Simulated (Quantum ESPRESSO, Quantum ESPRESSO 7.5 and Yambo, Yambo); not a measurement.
# Quasiparticle gap of MoSe2 (P6_3/mmc) in Yambo

Aim: the G0W0 gap of MoSe2 (P6_3/mmc) on PBE, step by step.

Method: PBE and many-body steps on it, plane waves, in Quantum ESPRESSO 7.5 and Yambo 5.3.0.

The database entry behind the starting cell has ideal inner coordinates that were not refined, so it need not match the best structure at ambient conditions.

**1. The starting structure**

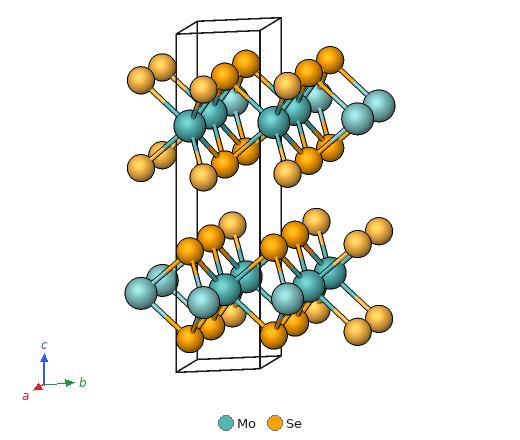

Start, viewed slightly off an axis; molybdenum teal, selenium orange. 2×2×1 cells are drawn. Some periodic images of atoms are drawn too.

Geometry: measured (diffraction); atoms relaxed with PBE. The runs that relaxed it are not among those shown.

**2. Ground state**

This step: Quantum ESPRESSO 7.5; DFT, PBE, plane waves, norm-conserving pseudopotentials.

The ground-state density comes first.

pw.in reads:

```
&control
  calculation = 'scf'
  prefix = 'x'
  outdir = 'o'
  pseudo_dir = 'pseudo'
/
&system
  ibrav = 0
  nat = 6
  ntyp = 2
  ecutwfc = 104.0
  nbnd = 69
  force_symmorphic = .true.
/
&electrons
  conv_thr = 1e-10
  electron_maxstep = 80
  mixing_beta = 0.5
/
ATOMIC_SPECIES
  Mo 95.95 Mo.upf
  Se 78.971 Se.upf
CELL_PARAMETERS angstrom
  3.2880000000 0.0000000000 0.0000000000
  -1.6440000000 2.8474915276 0.0000000000
  0.0000000000 0.0000000000 12.9000000000
ATOMIC_POSITIONS crystal
  Mo 0.3333333333 0.6666666667 0.2500000000
  Mo 0.6666666667 0.3333333333 0.7500000000
  Se 0.3333333333 0.6666666667 0.6202353616
  Se 0.6666666667 0.3333333333 0.1202353616
  Se 0.3333333333 0.6666666667 0.8797646383
  Se 0.6666666667 0.3333333333 0.3797646384
K_POINTS automatic
  6 6 2 0 0 0
```

On the command line:

```bash
$ OMP_NUM_THREADS=1 mpirun -n 8 pw.x -nk 8 -in pw.in > pw.out
```

What it wrote:

```text
Program PWSCF v.7.5 starts

     This program is part of the open-source Quantum ESPRESSO suite
     for quantum simulation of materials; please cite
         "P. Giannozzi et al., J. Phys.:Condens. Matter 21 395502 (2009);
         "P. Giannozzi et al., J. Phys.:Condens. Matter 29 465901 (2017);
         "P. Giannozzi et al., J. Chem. Phys. 152 154105 (2020);
     in publications or presentations arising from this work. More details at
     Message from routine setup:
     using ibrav=0 with symmetry is DISCOURAGED, use correct ibrav instead

     G-vector sticks info

     bravais-lattice index     =            0
     lattice parameter (alat)  =       6.2134  a.u.
     unit-cell volume          =     815.0431 (a.u.)^3
     number of atoms/cell      =            6
     number of atomic types    =            2
     number of electrons       =       124.00
     number of Kohn-Sham states=           69
     kinetic-energy cutoff     =     104.0000  Ry
     charge density cutoff     =     416.0000  Ry
     scf convergence threshold =      1.0E-10
     mixing beta               =       0.5000
     number of iterations used =            8  plain     mixing
     Exchange-correlation= PBE
                           (   1   4   3   4   0   0   0)

     celldm(1)=   6.213419  celldm(2)=   0.000000  celldm(3)=   0.000000
     celldm(4)=   0.000000  celldm(5)=   0.000000  celldm(6)=   0.000000

     crystal axes: (cart. coord. in units of alat)
               a(1) = (   1.000000   0.000000   0.000000 )
               a(2) = (  -0.500000   0.866025   0.000000 )
               a(3) = (   0.000000   0.000000   3.923358 )

     reciprocal axes: (cart. coord. in units 2 pi/alat)
               b(1) = (  1.000000  0.577350 -0.000000 )
               b(2) = (  0.000000  1.154701  0.000000 )
               b(3) = (  0.000000 -0.000000  0.254884 )
     Pseudo is Norm-conserving + core correction, Zval = 14.0
     Generated using ONCVPSP code by D. R. Hamann
     Using radial grid of 1640 points,  6 beta functions with:
     Pseudo is Norm-conserving + core correction, Zval = 24.0
     Generated using ONCVPSP code by D. R. Hamann
     Using radial grid of 1214 points,  6 beta functions with:
     Mo               14.00    95.95000     Mo( 1.00)
     Se               24.00    78.97100     Se( 1.00)

     12 Sym. Ops., with inversion, found

   Cartesian axes

     site n.     atom                  positions (alat units)
         1        Mo     tau(   1) = (  -0.0000000   0.5773503   0.9808394  )
         2        Mo     tau(   2) = (   0.5000000   0.2886751   2.9425182  )
         3        Se     tau(   3) = (  -0.0000000   0.5773503   2.4334052  )
         4        Se     tau(   4) = (   0.5000000   0.2886751   0.4717263  )
         5        Se     tau(   5) = (  -0.0000000   0.5773503   3.4516313  )
         6        Se     tau(   6) = (   0.5000000   0.2886751   1.4899525  )

     number of k points=    14
                       cart. coord. in units 2pi/alat
        k(    1) = (   0.0000000   0.0000000   0.0000000), wk =   0.0277778
        k(    2) = (   0.0000000   0.0000000  -0.1274419), wk =   0.0277778
        k(    3) = (   0.0000000   0.1924501   0.0000000), wk =   0.1666667
        k(    4) = (   0.0000000   0.1924501  -0.1274419), wk =   0.1666667
        k(    5) = (   0.0000000   0.3849002   0.0000000), wk =   0.1666667
        k(    6) = (   0.0000000   0.3849002  -0.1274419), wk =   0.1666667
        k(    7) = (   0.0000000  -0.5773503   0.0000000), wk =   0.0833333
        k(    8) = (   0.0000000  -0.5773503  -0.1274419), wk =   0.0833333
        k(    9) = (   0.1666667   0.2886751   0.0000000), wk =   0.1666667
        k(   10) = (   0.1666667   0.2886751  -0.1274419), wk =   0.1666667
        k(   11) = (   0.1666667   0.4811252   0.0000000), wk =   0.3333333
        k(   12) = (   0.1666667   0.4811252  -0.1274419), wk =   0.3333333
        k(   13) = (   0.3333333   0.5773503   0.0000000), wk =   0.0555556
        k(   14) = (   0.3333333   0.5773503  -0.1274419), wk =   0.0555556

     Dense  grid:   116841 G-vectors     FFT dimensions: (  45,  45, 160)

     Initial potential from superposition of free atoms

     starting charge     123.9968, renormalised to     124.0000
     Starting wfcs are   72 randomized atomic wfcs

     per-process dynamical memory:   124.6 Mb

     Self-consistent Calculation

     iteration #  1     ecut=   104.00 Ry     beta= 0.50

     Threshold (ethr) on eigenvalues was too large:
     Diagonalizing with lowered threshold

     total energy              =   -2987.27710821 Ry
     estimated scf accuracy    <       0.59183391 Ry

     iteration #  2     ecut=   104.00 Ry     beta= 0.50

     total energy              =   -2987.13496627 Ry
     estimated scf accuracy    <       2.50211906 Ry

     iteration #  3     ecut=   104.00 Ry     beta= 0.50

     total energy              =   -2987.49939919 Ry
     estimated scf accuracy    <       0.08914457 Ry

     iteration #  4     ecut=   104.00 Ry     beta= 0.50

     total energy              =   -2987.50504296 Ry
     estimated scf accuracy    <       0.00580493 Ry

     iteration #  5     ecut=   104.00 Ry     beta= 0.50

     total energy              =   -2987.50607724 Ry
     estimated scf accuracy    <       0.00196079 Ry

     iteration #  6     ecut=   104.00 Ry     beta= 0.50

     total energy              =   -2987.50621701 Ry
     estimated scf accuracy    <       0.00053037 Ry

     iteration #  7     ecut=   104.00 Ry     beta= 0.50

     total energy              =   -2987.50627619 Ry
     estimated scf accuracy    <       0.00009515 Ry

     iteration #  8     ecut=   104.00 Ry     beta= 0.50

     total energy              =   -2987.50627921 Ry
     estimated scf accuracy    <       0.00001048 Ry

     iteration #  9     ecut=   104.00 Ry     beta= 0.50

     total energy              =   -2987.50628118 Ry
     estimated scf accuracy    <       0.00000087 Ry

     iteration # 10     ecut=   104.00 Ry     beta= 0.50

     total energy              =   -2987.50628124 Ry
     estimated scf accuracy    <       0.00000006 Ry

     iteration # 11     ecut=   104.00 Ry     beta= 0.50

     total energy              =   -2987.50628125 Ry
     estimated scf accuracy    <          2.2E-09 Ry

     iteration # 12     ecut=   104.00 Ry     beta= 0.50

     total energy              =   -2987.50628125 Ry
     estimated scf accuracy    <          1.4E-10 Ry

     iteration # 13     ecut=   104.00 Ry     beta= 0.50

     End of self-consistent calculation

          k = 0.0000 0.0000 0.0000 ( 14581 PWs)   bands (ev):

  -194.5484-194.5484-194.5484-194.5484-134.0470-134.0470-134.0470-134.0470
  -134.0470-134.0470-134.0470-134.0470-133.9988-133.9988-133.9988-133.9988
   -47.6119 -47.6119 -34.2403 -34.2403 -34.2403 -34.2403 -34.2400 -34.2400
   -34.2400 -34.2400 -34.1989 -34.1989 -34.1986 -34.1986 -34.1980 -34.1980
   -34.1977 -34.1977 -34.1836 -34.1832 -34.1815 -34.1812 -21.7761 -21.7760
   -21.5788 -21.5788 -21.5788 -21.5788  -1.2498  -0.9353  -0.3355   0.1298
     7.1142   8.2967  10.1564  11.0942  11.0942  11.1117  11.1117  12.0668
    12.0668  12.1182  12.1182  12.4608  12.8086  13.5667  16.0601  16.0601
    16.1352  16.1352  16.2130  16.2130  16.4276

          k = 0.0000 0.0000-0.1274 ( 14564 PWs)   bands (ev):

  -194.5484-194.5484-194.5484-194.5484-134.0470-134.0470-134.0470-134.0470
  -134.0470-134.0470-134.0470-134.0470-133.9988-133.9988-133.9988-133.9988
   -47.6119 -47.6119 -34.2403 -34.2403 -34.2403 -34.2403 -34.2400 -34.2400
   -34.2400 -34.2400 -34.1988 -34.1988 -34.1988 -34.1988 -34.1978 -34.1978
   -34.1978 -34.1978 -34.1834 -34.1834 -34.1814 -34.1814 -21.7760 -21.7760
   -21.5788 -21.5788 -21.5788 -21.5788  -1.1259  -1.1259  -0.0716  -0.0716
[...]
16.0776  16.0776  16.3400  16.3400  16.3400

          k = 0.0000 0.1925 0.0000 ( 14561 PWs)   bands (ev):

  -194.5484-194.5484-194.5484-194.5484-134.0470-134.0470-134.0470-134.0470
  -134.0470-134.0470-134.0470-134.0470-133.9988-133.9988-133.9988-133.9988
[...]
-34.2389 -34.2389 -34.1991 -34.1990 -34.1987 -34.1987 -34.1986 -34.1983
   -34.1981 -34.1978 -34.1830 -34.1828 -34.1810 -34.1807 -21.7614 -21.7614
   -21.6462 -21.6462 -21.5942 -21.5942  -0.8726  -0.5693  -0.1053   0.3145
     7.5595   8.7186   9.7605  10.1887  10.2720  10.9071  11.4460  11.4915
    11.5186  11.5915  11.9338  12.4914  12.7761  12.9329  15.1492  15.5006
    15.6918  15.7108  15.8927  15.9710  16.4510

          k = 0.0000 0.1925-0.1274 ( 14566 PWs)   bands (ev):

     [... further k-points ...]

     highest occupied, lowest unoccupied level (ev):    13.5667   14.4100

!    total energy              =   -2987.50628125 Ry
     estimated scf accuracy    <          2.3E-12 Ry

     The total energy is the sum of the following terms:
     one-electron contribution =   -2433.06005365 Ry
     hartree contribution      =    1141.59385716 Ry
     xc contribution           =    -272.18382480 Ry
     ewald contribution        =   -1423.85625995 Ry

     convergence has been achieved in  13 iterations

     XML data file, charge density, pseudopotentials, collected wavefunctions

=------------------------------------------------------------------------------=
   JOB DONE.
=------------------------------------------------------------------------------=
```

Elapsed: 70 s, on 8 MPI ranks of Arm Neoverse V2, shared host; peak memory 1.7 GiB; 8.2 min of CPU time.

This step gave:

- total energy: -40647.0937 eV
- gap: 0.8434 eV
- k of the valence top: 0, 0, 0
- k of the conduction bottom: 0.1667, 0.1667, 0
- least direct gap: 1.442 eV

The gap is indirect, with the least direct gap 0.60 eV higher.

**3. Bands along the symmetry lines**

Levels along a band path, at the cheap level, show where the edges lie and whether the meshes to come will hold them.

pw.in reads:

```
&control
  calculation = 'bands'
  prefix = 'x'
  outdir = 'o'
  pseudo_dir = 'pseudo'
/
&system
  ibrav = 0
  nat = 6
  ntyp = 2
  ecutwfc = 104.0
  nbnd = 68
  force_symmorphic = .true.
/
&electrons
  conv_thr = 1e-9
  electron_maxstep = 80
  diago_full_acc = .true.
  diago_thr_init = 5e-6
/
ATOMIC_SPECIES
  Mo 95.95 Mo.upf
  Se 78.971 Se.upf
CELL_PARAMETERS angstrom
  3.2880000000 0.0000000000 0.0000000000
  -1.6440000000 2.8474915276 0.0000000000
  0.0000000000 0.0000000000 12.9000000000
ATOMIC_POSITIONS crystal
  Mo 0.3333333333 0.6666666667 0.2500000000
  Mo 0.6666666667 0.3333333333 0.7500000000
  Se 0.3333333333 0.6666666667 0.6202353616
  Se 0.6666666667 0.3333333333 0.1202353616
  Se 0.3333333333 0.6666666667 0.8797646383
  Se 0.6666666667 0.3333333333 0.3797646384
K_POINTS crystal
  75
  0.00000000 0.00000000 0.00000000 1
  0.06250000 0.00000000 0.00000000 1
  0.12500000 0.00000000 0.00000000 1
  0.18750000 0.00000000 0.00000000 1
  0.25000000 0.00000000 0.00000000 1
  0.31250000 0.00000000 0.00000000 1
  0.37500000 0.00000000 0.00000000 1
  0.43750000 0.00000000 0.00000000 1
  0.50000000 0.00000000 0.00000000 1
  0.47916667 0.04166667 0.00000000 1
  0.45833333 0.08333333 0.00000000 1
  0.43750000 0.12500000 0.00000000 1
  0.41666666 0.16666666 0.00000000 1
  0.39583333 0.20833333 0.00000000 1
  0.37500000 0.25000000 0.00000000 1
  0.35416666 0.29166666 0.00000000 1
  0.33333333 0.33333333 0.00000000 1
  0.29166666 0.29166666 0.00000000 1
  0.25000000 0.25000000 0.00000000 1
  0.20833333 0.20833333 0.00000000 1
  0.16666666 0.16666666 0.00000000 1
  0.12500000 0.12500000 0.00000000 1
  0.08333333 0.08333333 0.00000000 1
  0.04166667 0.04166667 0.00000000 1
  0.00000000 0.00000000 0.00000000 1
  0.00000000 0.00000000 0.06250000 1
  0.00000000 0.00000000 0.12500000 1
  0.00000000 0.00000000 0.18750000 1
  0.00000000 0.00000000 0.25000000 1
  0.00000000 0.00000000 0.31250000 1
  0.00000000 0.00000000 0.37500000 1
  0.00000000 0.00000000 0.43750000 1
  0.00000000 0.00000000 0.50000000 1
  0.06250000 0.00000000 0.50000000 1
  0.12500000 0.00000000 0.50000000 1
  0.18750000 0.00000000 0.50000000 1
  0.25000000 0.00000000 0.50000000 1
  0.31250000 0.00000000 0.50000000 1
  0.37500000 0.00000000 0.50000000 1
  0.43750000 0.00000000 0.50000000 1
  0.50000000 0.00000000 0.50000000 1
  0.47916667 0.04166667 0.50000000 1
  0.45833333 0.08333333 0.50000000 1
  0.43750000 0.12500000 0.50000000 1
  0.41666666 0.16666666 0.50000000 1
  0.39583333 0.20833333 0.50000000 1
  0.37500000 0.25000000 0.50000000 1
  0.35416666 0.29166666 0.50000000 1
  0.33333333 0.33333333 0.50000000 1
  0.29166666 0.29166666 0.50000000 1
  0.25000000 0.25000000 0.50000000 1
  0.20833333 0.20833333 0.50000000 1
  0.16666666 0.16666666 0.50000000 1
  0.12500000 0.12500000 0.50000000 1
  0.08333333 0.08333333 0.50000000 1
  0.04166667 0.04166667 0.50000000 1
  0.00000000 0.00000000 0.50000000 1
  0.50000000 0.00000000 0.50000000 1
  0.50000000 0.00000000 0.43750000 1
  0.50000000 0.00000000 0.37500000 1
  0.50000000 0.00000000 0.31250000 1
  0.50000000 0.00000000 0.25000000 1
  0.50000000 0.00000000 0.18750000 1
  0.50000000 0.00000000 0.12500000 1
  0.50000000 0.00000000 0.06250000 1
  0.50000000 -0.00000000 0.00000000 1
  0.33333333 0.33333333 0.50000000 1
  0.33333333 0.33333333 0.43750000 1
  0.33333333 0.33333333 0.37500000 1
  0.33333333 0.33333333 0.31250000 1
  0.33333333 0.33333333 0.25000000 1
  0.33333333 0.33333333 0.18750000 1
  0.33333333 0.33333333 0.12500000 1
  0.33333333 0.33333333 0.06250000 1
  0.33333333 0.33333333 0.00000000 1
```

What it wrote:

```text
[banner, memory and clock lines left out]
Program PWSCF v.7.5 starts

     Atomic positions and unit cell read from directory:
     o/x.save/

     Message from routine setup:
     using ibrav=0 with symmetry is DISCOURAGED, use correct ibrav instead

     G-vector sticks info

     bravais-lattice index     =            0
     lattice parameter (alat)  =       6.2134  a.u.
     unit-cell volume          =     815.0431 (a.u.)^3
     number of atoms/cell      =            6
     number of atomic types    =            2
     number of electrons       =       124.00
     number of Kohn-Sham states=           68
     kinetic-energy cutoff     =     104.0000  Ry
     charge density cutoff     =     416.0000  Ry
     Exchange-correlation= PBE
                           (   1   4   3   4   0   0   0)

     celldm(1)=   6.213419  celldm(2)=   0.000000  celldm(3)=   0.000000
     celldm(4)=   0.000000  celldm(5)=   0.000000  celldm(6)=   0.000000

     crystal axes: (cart. coord. in units of alat)
               a(1) = (   1.000000   0.000000   0.000000 )
               a(2) = (  -0.500000   0.866025   0.000000 )
               a(3) = (   0.000000   0.000000   3.923358 )

     reciprocal axes: (cart. coord. in units 2 pi/alat)
               b(1) = (  1.000000  0.577350 -0.000000 )
               b(2) = (  0.000000  1.154701  0.000000 )
               b(3) = (  0.000000 -0.000000  0.254884 )
     Pseudo is Norm-conserving + core correction, Zval = 14.0
     Generated using ONCVPSP code by D. R. Hamann
     Using radial grid of 1640 points,  6 beta functions with:
     Pseudo is Norm-conserving + core correction, Zval = 24.0
     Generated using ONCVPSP code by D. R. Hamann
     Using radial grid of 1214 points,  6 beta functions with:
     Mo               14.00    95.95000     Mo( 1.00)
     Se               24.00    78.97100     Se( 1.00)

     12 Sym. Ops., with inversion, found

   Cartesian axes

     site n.     atom                  positions (alat units)
         1        Mo     tau(   1) = (  -0.0000000   0.5773503   0.9808394  )
         2        Mo     tau(   2) = (   0.5000000   0.2886751   2.9425182  )
         3        Se     tau(   3) = (  -0.0000000   0.5773503   2.4334052  )
         4        Se     tau(   4) = (   0.5000000   0.2886751   0.4717263  )
         5        Se     tau(   5) = (  -0.0000000   0.5773503   3.4516313  )
         6        Se     tau(   6) = (   0.5000000   0.2886751   1.4899525  )

     number of k points=    75
                       cart. coord. in units 2pi/alat
        k(    1) = (   0.0000000   0.0000000   0.0000000), wk =   0.0266667
        k(    2) = (   0.0625000   0.0360844   0.0000000), wk =   0.0266667
        k(    3) = (   0.1250000   0.0721688   0.0000000), wk =   0.0266667
[...]
[... 63 further rows ...]
        k(   74) = (   0.3333333   0.5773503   0.0159302), wk =   0.0266667
        k(   75) = (   0.3333333   0.5773503   0.0000000), wk =   0.0266667

     Dense  grid:   116841 G-vectors     FFT dimensions: (  45,  45, 160)

     The potential is recalculated from file :
     o/x.save/charge-density

     Starting wfcs are   72 randomized atomic wfcs

     Band Structure Calculation

     End of band structure calculation

          k = 0.0000 0.0000 0.0000 ( 14581 PWs)   bands (ev):

  -194.5484-194.5484-194.5484-194.5484-134.0470-134.0470-134.0470-134.0470
  -134.0470-134.0470-134.0470-134.0470-133.9988-133.9988-133.9988-133.9988
   -47.6119 -47.6119 -34.2403 -34.2403 -34.2403 -34.2403 -34.2400 -34.2400
   -34.2400 -34.2400 -34.1989 -34.1989 -34.1986 -34.1986 -34.1980 -34.1980
   -34.1977 -34.1977 -34.1836 -34.1832 -34.1815 -34.1812 -21.7761 -21.7760
[...]
16.1353  16.1358  16.2130  16.2135

          k = 0.0625 0.0361 0.0000 ( 14579 PWs)   bands (ev):

  -194.5484-194.5484-194.5484-194.5484-134.0470-134.0470-134.0470-134.0470
[...]
16.0636  16.1188  16.1308  16.1474

          k = 0.1250 0.0722 0.0000 ( 14567 PWs)   bands (ev):

[...]
15.8074  15.8443  15.8830  16.1499

[...]
k = 0.3333 0.5774 0.0159 ( 14649 PWs)   bands (ev):

[...]
15.1981  16.2417  16.2417  16.2527

          k = 0.3333 0.5774 0.0000 ( 14634 PWs)   bands (ev):

  -194.5484-194.5484-194.5484-194.5484-134.0470-134.0470-134.0470-134.0470
  -134.0470-134.0470-134.0470-134.0470-133.9988-133.9988-133.9988-133.9988
[...]
8.0004   8.2189   8.5316   8.5316   9.0063   9.3325   9.8213   9.8213
     9.9591   9.9591  11.1944  11.1944  13.0977  13.3089  14.7506  14.7506
    15.1889  16.2397  16.2398  16.2660

     XML data file, pseudopotentials, collected wavefunctions
```

Run time: 63 s. Hardware: 8 MPI ranks; peak memory 1.5 GiB; 7.1 min of CPU time.

This step gave:

* gap: 0.8434 eV
* k of the valence top: 0, 0, 0
* k of the conduction bottom: 0.1667, 0.1667, 0
* least direct gap: 1.442 eV

The gap is 0.843 eV, as in the run before at this level.

Electronic bands along the path, in eV, zero at the top of the highest filled band:

```csv
point,band 59,band 60,band 61,band 62,band 63,band 64,band 65,band 66
Γ,-1.45,-1.11,-0.76,0.00,2.49,2.49,2.57,2.57
M,-1.17,-1.13,-1.07,-0.86,1.58,1.62,1.83,2.17
K,-2.37,-2.37,-0.47,-0.26,1.18,1.18,1.62,2.67
Γ,-1.45,-1.11,-0.76,0.00,2.49,2.49,2.57,2.57
A,-1.47,-1.47,-0.17,-0.17,2.51,2.51,2.51,2.51
L,-1.11,-1.11,-1.00,-1.00,1.60,1.60,2.01,2.01
H,-2.57,-2.57,-0.38,-0.38,1.19,1.19,2.11,2.11
A,-1.47,-1.47,-0.17,-0.17,2.51,2.51,2.51,2.51
jump to L,-1.11,-1.11,-1.00,-1.00,1.60,1.60,2.01,2.01
M,-1.17,-1.13,-1.07,-0.86,1.58,1.62,1.83,2.17
jump to H,-2.57,-2.57,-0.38,-0.38,1.19,1.19,2.11,2.11
K,-2.37,-2.37,-0.47,-0.26,1.18,1.18,1.62,2.67
```

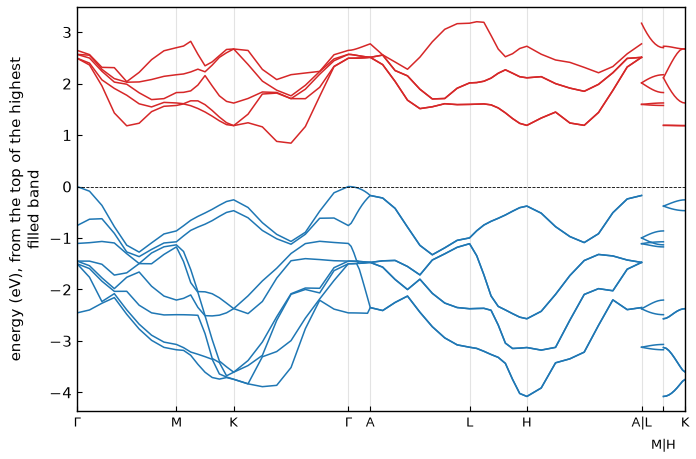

Electronic bands along the path; lines of filled and empty bands in two colours.

(Part 1 of 3 ends here.)

[Paths, hosts, dates, memory and timing lines, banners, echoed tables and standing remarks are left out of the program output.]

[Logs are printed without paths, hosts, clocks, repeated set-up lines and the standing remarks that a program may print on its own settings, such as how far it seeks lower states.]

[Runs of the session that timed out or met a known fault of the program may be left out.]

[Hosts, paths, dates, database ids (printed as entryN), source tags and the programs' standing remarks are cut or masked in the printed files.]
